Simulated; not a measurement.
# Mo_Al in AlP: formation energy and charge states

Mo on an Al site (Mo_Al) in AlP (F4̄3m), in a supercell of 54 atoms. The energies are r²SCAN results of an electronic-structure code. Formation energies are given with chemical potentials of the pure elements. For Al that is the Al-rich limit. Other conditions shift all charge states alike, by an amount that depends on the compounds of Mo too. The solid line is the lowest formation energy, dotted lines continue each charge state, and the slope is the charge.

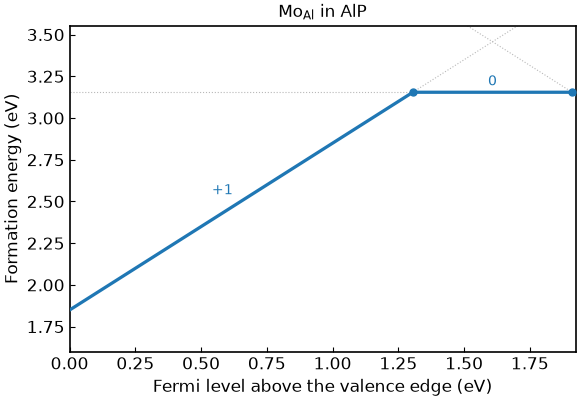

From the valence edge to the conduction edge the lowest charge state goes +1 → 0 → −1. The transition levels are ε(+1/0) = 1.31 eV and ε(0/−1) = 1.91 eV above the valence edge. ε(0/−1) lies so close to a band edge that a cell of 54 atoms can't tell it from a shallow level.

Charge states from +2 to −1 were run. In charge state +2 carriers would sit in a band of the host, so it is left out. The corrections for finite cell size reach 0.35 eV. The gap is 1.92 eV in r²SCAN, as a rule still less than the measured one. Mo is taken from the pure element. If one of its compounds is more stable under these conditions, the defect costs more, by the same amount in every charge state.

Unless a measurement is named, the values are calculated.

Measured cost of this study's runs, whether or not they are used above, all on 4 threads of Arm Neoverse V2, shared host:

| run | level | formula | atoms | charge | k-mesh | cutoff | runs | wall time |
| --- | --- | --- | --- | --- | --- | --- | --- | --- |
| relaxation of atoms | r2SCAN | Al26MoP27 | 54 | -1 to +1 | 2×2×2 | 500 eV | 2 | 3.3 to 4.3 min each |
| relaxation of atoms | r2SCAN, spin-polarised | Al26MoP27 | 54 | -1 to +2 | 2×2×2 | 500 eV | 6 | 6.5 to 12 min each |
| relaxation of atoms | r2SCAN | AlP | 2 | 0 | 6×6×6 | 500 eV | 1 | 1.4 s |
| SCF, from a saved state | r2SCAN | Al26MoP27 | 54 | -1 to +1 | 2×2×2 | 500 eV | 2 | 39 to 40 s each |
| SCF and fields at the nuclei, from a saved state | r2SCAN, spin-polarised | Al26MoP27 | 54 | -1 to +2 | 2×2×2 | 500 eV | 6 | 78 s to 4.3 min each |
| SCF, from a saved state | r2SCAN, spin-polarised | Al26MoP27 | 54 | 0 | 2×2×2 | 500 eV | 5 | 6 to 30 min each |
| SCF and bands | r2SCAN | AlP | 2 | 0 | 6×6×6 | 500 eV | 1 | 2.2 s |
| place-levels (post-processing) | r2SCAN | Al26MoP27 | 54 | 0 | – | – | 1 | 0.61 s |

Each time is that of one step. Some steps read the files of earlier runs, which need not all be listed here.
